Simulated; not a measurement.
Run report: Zr$_{3}$V$_{3}$O, field-gradient calculation (part 1 of 3)

Zr$_{3}$V$_{3}$O (Fd-3m, 28 atoms in the cell), computed with DFT, PBE, plane waves, PAW, spin-polarised.

The structure derives from an entry of the Crystallography Open Database. Figures and captions count atoms from 1; the log counts them from 0 in places.

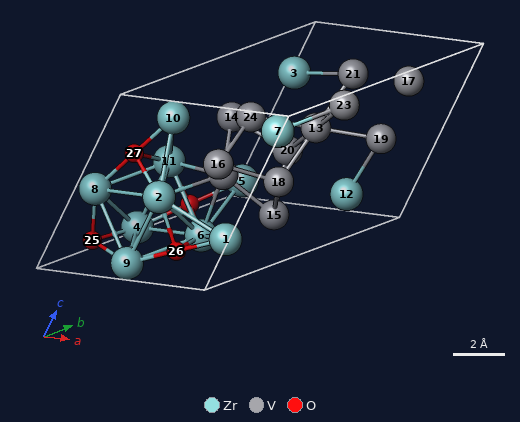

**Figure 1.** The structure as given in the input (ball-and-stick view of the cell of the calculation, seen at an oblique angle; atoms are numbered from 1 in the order of the input).

## Results in brief

| quantity | value |
| --- | --- |
| outcome | converged |
| space group (tolerance 0.01 Å) | Fd-3m (227) |
| electrons treated | 324 |
| free energy | −87436.6890 eV |
| Fermi energy | 15.255 eV |
| net moment of the cell | 0.00 μB |
| integrated absolute moment | 0.00 μB |
| pressure | −2.13 GPa |
| field gradient V_zz (10²¹ V/m²) | Zr 2.21, Zr 2.21, Zr 2.21, Zr 2.21, Zr 2.21, Zr 2.21, Zr 2.21, Zr 2.21 (the first 8 of 28 sites) |
| largest force (length of the vector) | 1.073 eV/Å |
| hardware | 2 threads of Arm Neoverse V2, 24 GiB of memory available, shared host |
| wall time | 3.3 min (CPU time 6.5 min) |
| peak memory | 2.2 GiB |

## Notes

Settings chosen away from the usual ones: accuracy = "low". These settings are looser than, or depart from, a standard set-up, so the numbers are not reference values for this system. The program warns: the field gradients leave out spin–orbit coupling; some starting moments were not kept. The input asks for low accuracy.

## Input file
```yaml
crystal:
  lattice:
    - [0.0, 6.08515, 6.08515]
    - [6.08515, 0.0, 6.08515]
    - [6.08515, 6.08515, 0.0]
  atoms:
    - { symbol: Zr, position: [0.81041, 0.18959, 0.18959] }
    - { symbol: Zr, position: [0.43959, 0.06041, 0.43959] }
    - { symbol: Zr, position: [0.18959, 0.81041, 0.81041] }
    - { symbol: Zr, position: [0.06041, 0.43959, 0.06041] }
    - { symbol: Zr, position: [0.18959, 0.81041, 0.18959] }
    - { symbol: Zr, position: [0.43959, 0.43959, 0.06041] }
    - { symbol: Zr, position: [0.81041, 0.18959, 0.81041] }
    - { symbol: Zr, position: [0.06041, 0.06041, 0.43959] }
    - { symbol: Zr, position: [0.43959, 0.06041, 0.06041] }
    - { symbol: Zr, position: [0.18959, 0.18959, 0.81041] }
    - { symbol: Zr, position: [0.06041, 0.43959, 0.43959] }
    - { symbol: Zr, position: [0.81041, 0.81041, 0.18959] }
    - { symbol: V, position: [0.625, 0.625, 0.625], spin: 1.5 }
    - { symbol: V, position: [0.125, 0.625, 0.625], spin: 1.5 }
    - { symbol: V, position: [0.625, 0.625, 0.125], spin: 1.5 }
    - { symbol: V, position: [0.625, 0.125, 0.625], spin: 1.5 }
    - { symbol: V, position: [0.8328, 0.8328, 0.8328], spin: 1.5 }
    - { symbol: V, position: [0.7484, 0.4172, 0.4172], spin: 1.5 }
    - { symbol: V, position: [0.8328, 0.8328, 0.5016], spin: 1.5 }
    - { symbol: V, position: [0.4172, 0.7484, 0.4172], spin: 1.5 }
    - { symbol: V, position: [0.5016, 0.8328, 0.8328], spin: 1.5 }
    - { symbol: V, position: [0.4172, 0.4172, 0.4172], spin: 1.5 }
    - { symbol: V, position: [0.8328, 0.5016, 0.8328], spin: 1.5 }
    - { symbol: V, position: [0.4172, 0.4172, 0.7484], spin: 1.5 }
    - { symbol: O, position: [0.125, 0.125, 0.125] }
    - { symbol: O, position: [0.625, 0.125, 0.125] }
    - { symbol: O, position: [0.125, 0.125, 0.625] }
    - { symbol: O, position: [0.125, 0.625, 0.125] }
magnetization:
  spin_polarized: true
kpoints:
  mp_grid: { grid: [5, 5, 5] }
scf:
  occupations: { method: fermi_dirac, width: 0.05 }
hamiltonian:
  xc: pbe
  pseudopotentials: { kind: paw }
output:
  forces: true
  stress: true
  populations: true
  efg:
    quadrupole_moments_barn: { Zr: -0.176, V: -0.052, O: -0.02558 }
    contact_densities: true
accuracy: low
```

Launched with:
```bash
dft run input.yaml --threads 2 --pin off --max-ram 5120MiB --backend cpu --events-out ev --progress --plain --runs-dir out
```

## The program's output
```
Zr: output.efg is read without spin–orbit coupling, which moves field gradients at and beside such atoms by some per cent and up to a factor of two; PAW files take it under magnetization.noncollinear and magnetization.spin_orbit
Engine: dft, aarch64-unknown-linux-gnu
Pseudopotentials: kind: paw
Pseudopotential: Zr, paw, valence charge 12, recommended cutoff 420 eV (normal), Zr.paw
Pseudopotential: V, paw, valence charge 13, recommended cutoff 420 eV (normal), V.paw
Pseudopotential: O, paw, valence charge 6, recommended cutoff 420 eV (normal), O.paw
Functional definition: PBE
  parameter kappa = 0.804
  parameter beta = 0.06672455060314922
  exchange = pbe_x(kappa = kappa, mu = beta*pi^2/3)
  correlation = pbe_c(beta = beta)
Crystal: 28 atoms, lattice volume = 450.655 Å³
Basis set: ecut = 420 eV, 8801 PW (Γ), exchange–correlation on 120×120×120 points (8 copies of the dense FFT grid, shifted against one another)
Bands: 206, of which v1, the nominal top of the filled ones, is band 162 counted from 1 (161 counted from 0)
Symmetry: 48 space group operations
Space group: Fd-3m (ITA 227), of the structure as read, at distance tolerance 7.7e-5 Å
Magnetic group: BNS 227.128 (UNI 1630), of the structure as read, at distance tolerance 7.7e-5 Å
k-points: 10 of 125
Non-local potential: Zr, projectors of the file, l = 0: 3, l = 1: 2, l = 2: 2, l = 3: 2
Non-local potential: V, projectors of the file, l = 0: 3, l = 1: 2, l = 2: 3, l = 3: 1
Non-local potential: O, projectors of the file, l = 0: 2, l = 1: 2, l = 2: 1
PAW form: soft (Blöchl's): semilocal exchange-correlation on the pseudo side does not see the compensation charge
PAW one-centre angular grid: Zr, 590 points (default); XC on 64 Gauss nodes
PAW one-centre angular grid: V, 590 points (default); XC on 64 Gauss nodes
PAW one-centre angular grid: O, 110 points (default); XC on 64 Gauss nodes
Initial density: superposition of atomic densities (chi_scale 0.1, normalization cell, long waves kept (reshape's long-wave potential 0.31 eV rms))
Starting moments: Σ|m| = 18 μB on 12 of 28 sites
Initial wavefunctions: pseudopotential atomic-orbital guess
Functional: x = pbe(κ = 0.804, μ = 0.2195149727645171), c = pbe(β = 0.06672455060314922)
SCF iter   1: F=—  HF=-87466.621371 eV  |F-HF|=—  |Δ(HF+E_count)|=         —  Δρ=9.47e-2 (↑9.47e-2 ↓8.47e-2)  dr2=1.95e2  dr2_m=1.23e1  M=2.944 μB ∫|m|=4.173 μB  β_m=0.30  ethr=3.10e-3  ⟨swp⟩=7.0  Hψ=14882  notcnv=0  defer=15
Mixer restart at iter 1: flushing history
preconditioner: auto → Kerker (q_TF=auto, 2.582 Å⁻¹)  [metal: Δε(μ)=0.008 eV  Ē_g=4.774 eV  σ=0.050 eV  W_gap=0.04  n_scr=136 (ndim 8)  ℏωp=20.1 eV  f_vac=0.000  D(μ)=27.37/eV (n_scr^D=282)]
spin=Collinear: Kerker preconditioning applied to the charge; magnetization (m = ρ↑ − ρ↓) channel mixes plain (no charge-response kernel on spin).
SCF iter   2: F=—  HF=-87445.371793 eV  |F-HF|=—  |Δ(HF+E_count)|=    2.12e1  Δρ=4.47e-2 (↑4.44e-2 ↓4.47e-2)  dr2=7.19e1  dr2_m=5.69e0  M=3.670 μB ∫|m|=4.408 μB  β_m=0.41  ethr=3.10e-3  ⟨swp⟩=3.4  Hψ=7960  notcnv=0  defer=483
SCF iter   3: F=—  HF=-87441.362990 eV  |F-HF|=—  |Δ(HF+E_count)|=    4.01e0  Δρ=2.57e-2 (↑2.07e-2 ↓2.57e-2)  dr2=3.61e1  dr2_m=1.27e0  M=3.688 μB ∫|m|=4.106 μB  β_m=0.59  ethr=3.10e-3  ⟨swp⟩=2.2  Hψ=6141  notcnv=0  defer=472
SCF iter   4: F=—  HF=-87434.431502 eV  |F-HF|=—  |Δ(HF+E_count)|=    6.93e0  Δρ=1.03e-2 (↑8.10e-3 ↓1.03e-2)  dr2=1.55e0  dr2_m=1.79e-2  M=2.339 μB ∫|m|=2.911 μB  β_m=0.60  ethr=3.10e-3  ⟨swp⟩=3.5  Hψ=6756  notcnv=0  defer=423
SCF iter   5: F=—  HF=-87436.312816 eV  |F-HF|=—  |Δ(HF+E_count)|=    1.88e0  Δρ=4.28e-3 (↑3.96e-3 ↓4.28e-3)  dr2=5.01e-1  dr2_m=2.68e-3  M=2.407 μB ∫|m|=2.861 μB  β_m=0.79  ethr=4.78e-4  ⟨swp⟩=3.1  Hψ=6342  notcnv=0  defer=412
SCF iter   6: F=—  HF=-87436.691035 eV  |F-HF|=—  |Δ(HF+E_count)|=   3.78e-1  Δρ=2.99e-3 (↑2.99e-3 ↓1.80e-3)  dr2=1.62e-1  dr2_m=4.10e-3  M=2.203 μB ∫|m|=2.581 μB  β_m=0.88  ethr=1.55e-4  ⟨swp⟩=2.1  Hψ=5830  notcnv=0  defer=412
SCF iter   7: F=—  HF=-87436.678574 eV  |F-HF|=—  |Δ(HF+E_count)|=   1.25e-2  Δρ=1.78e-3 (↑8.00e-4 ↓1.78e-3)  dr2=3.97e-2  dr2_m=2.34e-3  M=1.962 μB ∫|m|=2.318 μB  β_m=0.94  ethr=5.01e-5  ⟨swp⟩=2.0  Hψ=5828  notcnv=0  defer=412
SCF iter   8: F=—  HF=-87436.686277 eV  |F-HF|=—  |Δ(HF+E_count)|=   7.70e-3  Δρ=7.63e-4 (↑7.63e-4 ↓5.25e-4)  dr2=2.41e-3  dr2_m=1.54e-3  M=1.766 μB ∫|m|=2.116 μB  β_m=0.97  ethr=1.23e-5  ⟨swp⟩=2.0  Hψ=5589  notcnv=0  defer=412
SCF iter   9: F=—  HF=-87436.687015 eV  |F-HF|=—  |Δ(HF+E_count)|=   7.38e-4  Δρ=6.71e-4 (↑6.71e-4 ↓5.03e-4)  dr2=1.70e-3  dr2_m=1.33e-3  M=1.566 μB ∫|m|=1.871 μB  β_m=0.98  ethr=7.45e-7  ⟨swp⟩=2.1  Hψ=5635  notcnv=0  defer=410
SCF iter  10: F=—  HF=-87436.687756 eV  |F-HF|=—  |Δ(HF+E_count)|=   7.41e-4  Δρ=6.42e-4 (↑6.42e-4 ↓3.74e-4)  dr2=2.01e-3  dr2_m=5.89e-4  M=1.199 μB ∫|m|=1.424 μB  β_m=0.94  ethr=5.25e-7  ⟨swp⟩=2.1  Hψ=7050  notcnv=0  defer=410
SCF iter  11: F=—  HF=-87436.688775 eV  |F-HF|=—  |Δ(HF+E_count)|=   1.02e-3  Δρ=3.11e-4 (↑2.66e-4 ↓3.11e-4)  dr2=9.75e-4  dr2_m=1.67e-4  M=0.658 μB ∫|m|=0.776 μB  β_m=0.90  ethr=5.25e-7  ⟨swp⟩=2.4  Hψ=7497  notcnv=0  defer=412
SCF iter  12: F=—  HF=-87436.688875 eV  |F-HF|=—  |Δ(HF+E_count)|=   1.00e-4  Δρ=1.54e-4 (↑1.54e-4 ↓7.73e-5)  dr2=1.59e-4  dr2_m=3.42e-5  M=0.311 μB ∫|m|=0.361 μB  β_m=0.95  ethr=3.01e-7  ⟨swp⟩=2.5  Hψ=7472  notcnv=0  defer=413
SCF iter  13: F=—  HF=-87436.688941 eV  |F-HF|=—  |Δ(HF+E_count)|=   6.57e-5  Δρ=4.29e-5 (↑4.29e-5 ↓3.26e-5)  dr2=1.88e-5  dr2_m=2.93e-6  M=0.076 μB ∫|m|=0.085 μB  β_m=0.98  ethr=4.90e-8  ⟨swp⟩=2.7  Hψ=7679  notcnv=0  defer=414
SCF iter  14: F=—  HF=-87436.688947 eV  |F-HF|=—  |Δ(HF+E_count)|=   6.23e-6  Δρ=3.81e-5 (↑3.81e-5 ↓3.12e-5)  dr2=2.55e-5  dr2_m=2.56e-7  M=0.004 μB ∫|m|=0.005 μB  β_m=0.98  ethr=5.80e-9  ⟨swp⟩=2.5  Hψ=7827  notcnv=0  defer=414
SCF iter  15: F=—  HF=-87436.688951 eV  |F-HF|=—  |Δ(HF+E_count)|=   4.05e-6  Δρ=1.18e-5 (↑1.18e-5 ↓7.25e-6)  dr2=1.11e-6  dr2_m=2.23e-7  M=0.014 μB ∫|m|=0.015 μB  β_m=0.99  ethr=5.80e-9  ⟨swp⟩=2.0  Hψ=5443  notcnv=0  defer=414
SCF iter  16: F=—  HF=-87436.688951 eV  |F-HF|=—  |Δ(HF+E_count)|=   2.59e-7  Δρ=8.31e-6 (↑4.33e-6 ↓8.31e-6)  dr2=8.66e-7  dr2_m=3.38e-8  M=0.003 μB ∫|m|=0.003 μB  β_m=0.99  ethr=3.43e-10  ⟨swp⟩=2.4  Hψ=7394  notcnv=0  defer=414
SCF iter  17: F=—  HF=-87436.688951 eV  |F-HF|=—  |Δ(HF+E_count)|=   2.70e-7  Δρ=4.45e-6 (↑2.92e-6 ↓4.45e-6)  dr2=2.15e-7  dr2_m=1.35e-8  M=0.001 μB ∫|m|=0.001 μB  β_m=0.98  ethr=2.67e-10  ⟨swp⟩=2.0  Hψ=5132  notcnv=0  defer=414
SCF iter  18: F=—  HF=-87436.688951 eV  |F-HF|=—  |Δ(HF+E_count)|=   2.81e-8  Δρ=1.12e-6 (↑8.19e-7 ↓1.12e-6)  dr2=1.46e-9  dr2_m=3.45e-9  M=0.000 μB ∫|m|=0.000 μB  β_m=0.99  ethr=6.62e-11  ⟨swp⟩=2.0  Hψ=6710  notcnv=0  defer=414
SCF iter  19: F=—  HF=-87436.688951 eV  |F-HF|=—  |Δ(HF+E_count)|=  5.53e-10  Δρ=7.01e-7 (↑7.01e-7 ↓2.76e-7)  dr2=8.31e-9  dr2_m=2.94e-10  M=0.000 μB ∫|m|=0.000 μB  β_m=0.99  ethr=1.00e-12  ⟨swp⟩=2.4  Hψ=7540  notcnv=0  defer=414
SCF iter  20: F=-87436.688951 eV  HF=-87436.688951 eV  |F-HF|=1.57e-9  |Δ(HF+E_count)|=  1.02e-10  Δρ=3.08e-7 (↑1.39e-7 ↓3.08e-7)  dr2=1.68e-9  dr2_m=4.48e-11  M=0.000 μB ∫|m|=0.000 μB  ethr=1.00e-12  ⟨swp⟩=10.4  Hψ=17843  notcnv=0
SCF 1 converged in 20 iterations: F = -87436.688951 eV  dr2 = 1.68e-9
  greatest PAW one-centre occupation: 1.000 electrons in one spin orbital (limit 2), on the V atom at site 23 (counted from 0), in its partial waves of l = 0
```

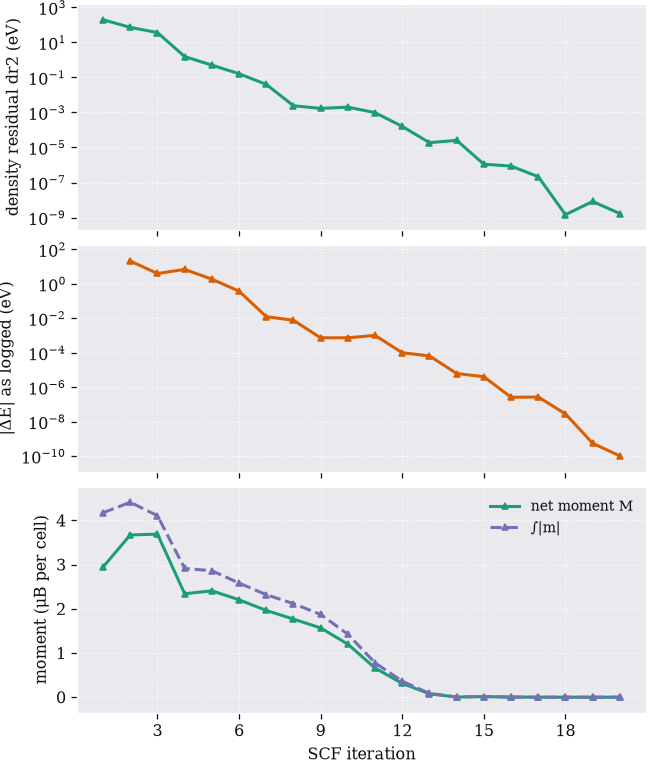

**Figure 2.** Convergence of the self-consistent field: density residual dr2, size of the energy change and magnetic moment against the SCF iteration. The residual comes down, with one marked jump up, by a factor of about 6, at step 19. The net moment goes from 2.9 to 0.0 μB per cell, with excursions between 0.0 and 3.7 on the way, and ∫|m| falls to zero.

```
WARN: the starting moments were not kept: the SCF closed with an absolute magnetisation of 1.3e-4 μB, where they sum to 18 μB in size (12 sites). That is at most 0.1 of that sum. Measured as dr2_m measures the in/out step, that magnetisation stands 6.8e-10 eV from none, at or under the dr2_threshold of 1.0e-7 eV: it is no larger than a step whose dr2_m would equal this threshold. The system may hold no moment; this SCF shows only that its start led to no more than that. To try another start: raise the starting moments (crystal.atoms[].spin, magnetization.per_species, magnetization.initial_magnetization, or on a non-collinear deck that types none of these the spinor_matrix: blocks that start its atoms; where the total moment is fixed, keep their sum and leave initial_magnetization as it is; typed ones take the place of any that the run laid by itself, positive ones on a crystal's lanthanoids without a Hubbard term where scf.initial_density.shell_occupations: [] is typed) or, if the notice of its spin-set hold's release reads "site moments contracting" or "site moments show no strong build", lengthen the hold (scf.mixing.spin_hold: { on: { confirm: 4 } }). Each may lead to a state that holds a moment. A second SCF, from the converged charge density, with the starting moments and any scf.initial_density.shell_occupations laid on it anew, would have followed, and was not run: the deck does not ask for one (magnetization.retry_lost_moments is false, the default). To let it run, set magnetization.retry_lost_moments: true and run the deck again, where that key's refused combinations let it; where memory then withholds it, that run's warning says so.
SCF converged after 20 iterations
Magnetization: 0.0001 μB (162.0001 up, 161.9999 down)
Absolute magnetization: 0.0001 μB (∫|ρ↑−ρ↓|, with the PAW one-centre terms)
Spin contamination: 0.0000 ħ² per cell (⟨S²⟩ above its minimum at these occupations)
```
